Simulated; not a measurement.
# How the atoms of BiTeI vibrate

BiTeI (space group P3m1, No. 156). The arrows show how the atoms move in three of the vibrations at the zone centre; half a period later all arrows turn round. Modes computed with PBEsol by linear response, at the computed lattice constants.

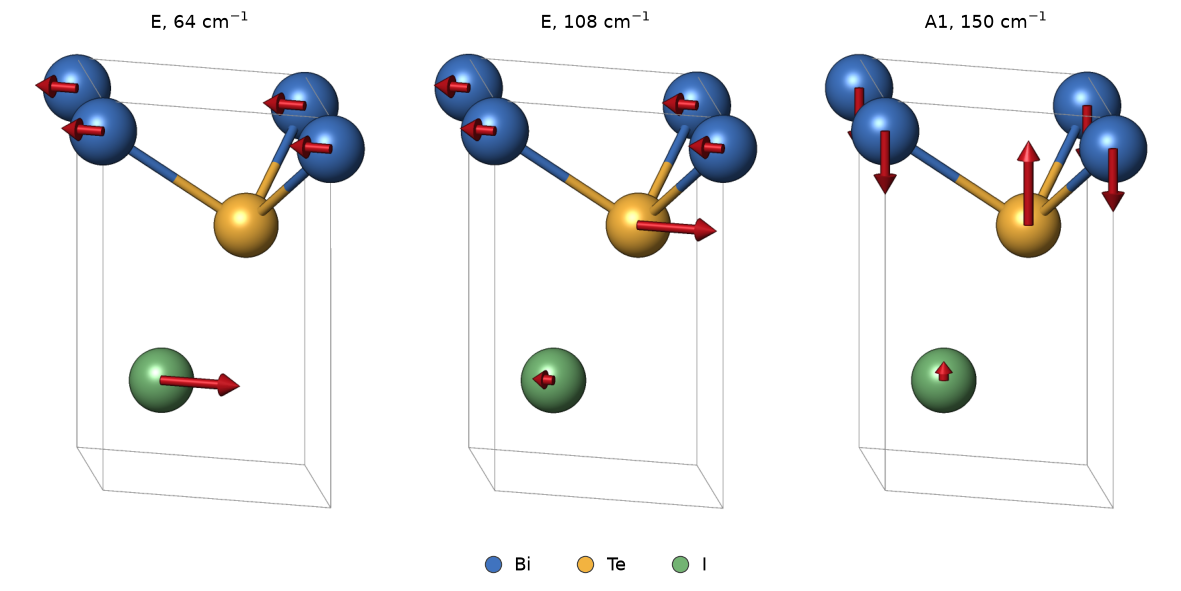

- The E mode at 64 cm⁻¹ is twofold, so the motion can also point elsewhere; in it I has 67 % of the kinetic energy.
- The E mode at 108 cm⁻¹ is twofold, so the motion can also point elsewhere; in it Te has 71 % of the kinetic energy.
- The A1 mode at 150 cm⁻¹: Te has 51 % of the kinetic energy.

Its layers are held together partly by dispersion forces, which PBEsol leaves out, so spacings and soft modes between them are uncertain.

The run (DFPT phonons, PBEsol, BiTeI, 3 atoms, k-mesh 9×9×4, cutoff 420 eV) took 3.7 min on 8 threads of Arm Neoverse N1, overloaded host.
